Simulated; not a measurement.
# Run report: Ti$_{12}$Cl, single-point calculation (part 1 of 4)

Ti$_{12}$Cl (slab, 13 atoms in the cell), computed with DFT PBE, scalar-relativistic, plane waves, PAW, PAW set soft_1, spin-polarised.

The structure derives from a Materials Project entry. Figures and captions count atoms from 1; the log counts them from 0 in places.

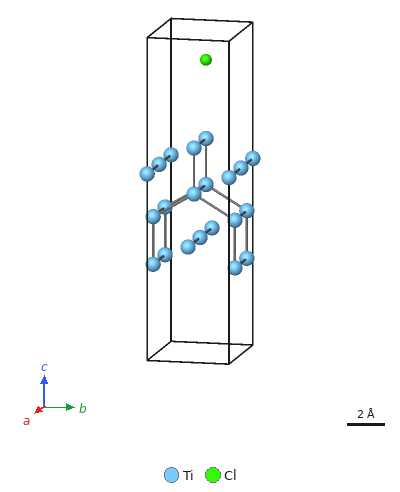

*The input geometry (ball-and-stick view of the cell of the calculation, with the vacuum cut short, seen slightly off an axis). An atom can appear more than once, as a periodic image.*

Input:
```yaml
crystal:
  lattice:
    - [5.6639455704, 0.0, 0.0]
    - [0.0, 4.5793473399, 0.0]
    - [0.0, 0.0, 23.550693191]
  atoms:
    - { symbol: Ti, position: [0.25, 0.0, 0.1698463806] }
    - { symbol: Ti, position: [0.75, 0.0, 0.1698463806] }
    - { symbol: Ti, position: [0.0, 0.5, 0.2259782193] }
    - { symbol: Ti, position: [0.5, 0.5, 0.2259782193] }
    - { symbol: Ti, position: [0.25, 0.0, 0.2821100579] }
    - { symbol: Ti, position: [0.75, 0.0, 0.2821100579] }
    - { symbol: Ti, position: [0.25, 0.5, 0.3394879827] }
    - { symbol: Ti, position: [0.75, 0.5, 0.3394879827] }
    - { symbol: Ti, position: [0.0, 0.0, 0.3940140061] }
    - { symbol: Ti, position: [0.5, 0.0, 0.3940140061] }
    - { symbol: Ti, position: [0.25, 0.5, 0.4479992629] }
    - { symbol: Ti, position: [0.75, 0.5, 0.4479992629] }
    - { symbol: Cl, position: [0.25, 0.5, 0.6335564338], spin: 1.0 }
basis:
  ecutwfc: 420
kpoints:
  mp_grid: { grid: [5, 6, 1] }
hamiltonian:
  xc: pbe
  pseudopotentials: { kind: paw, paw: { folder: soft_1 } }
scf:
  occupations: { method: gaussian, width: 0.1 }
output:
  forces: true
  eigenvalues: true
  populations: true
  write_density: true
  write_potential: true
  elf: true
  volumetric_format: npy
magnetization:
  spin_polarized: true
efield:
  axis: 3
  dipole_correction: true
  ramp_width: 0.04
```

Run as:
```bash
dft run input.yaml --threads 2 --pin off --max-ram 6144MiB --backend cpu --events-out ev --progress --plain --runs-dir out
```

Log:
```
Engine: dft, x86_64-unknown-linux-gnu
Pseudopotentials: kind: paw
Pseudopotential: Ti, paw, valence charge 12, recommended cutoff 420 eV (normal), [file]
Pseudopotential: Cl, paw, valence charge 7, recommended cutoff 420 eV (normal), [file]
Functional definition: PBE
  parameter kappa = 0.804
  parameter beta = 0.06672455060314922
  exchange = pbe_x(kappa = kappa, mu = beta*pi^2/3)
  correlation = pbe_c(beta = beta)
Crystal: 13 atoms, lattice volume = 610.838 Å³
Basis set: ecut = 420 eV, 11971 PW (Γ), exchange–correlation on 80×64×320 points (8 copies of the dense FFT grid, shifted against one another)
Bands: 92, of which v1, the nominal top of the filled ones, is band 76 counted from 1 (75 counted from 0)
Symmetry: 4 space group operations
k-points: 12 of 30
Non-local potential: Ti, projectors of the file, l = 0: 3, l = 1: 2, l = 2: 3, l = 3: 1
Non-local potential: Cl, projectors of the file, l = 0: 2, l = 1: 2, l = 2: 1
PAW form: soft (Blöchl's): semilocal exchange-correlation on the pseudo side does not see the compensation charge
PAW one-centre angular grid: Ti, 590 points (default); XC on 64 Gauss nodes
PAW one-centre angular grid: Cl, 110 points (default); XC on 64 Gauss nodes
Starting moments: Σ|m| = 1 μB on 1 of 13 sites
Initial wavefunctions: pseudopotential atomic-orbital guess
Functional: x = pbe(κ = 0.804, μ = 0.2195149727645171), c = pbe(β = 0.06672455060314922)
```

Cost: the PBE single point behind this (13 atoms in its input) needed 3.1 min of wall time on 2 threads of AMD EPYC 9R45 (Zen 5), with a peak memory of 1.6 GiB. The host was shared, so the time is rough. The program was a development build.
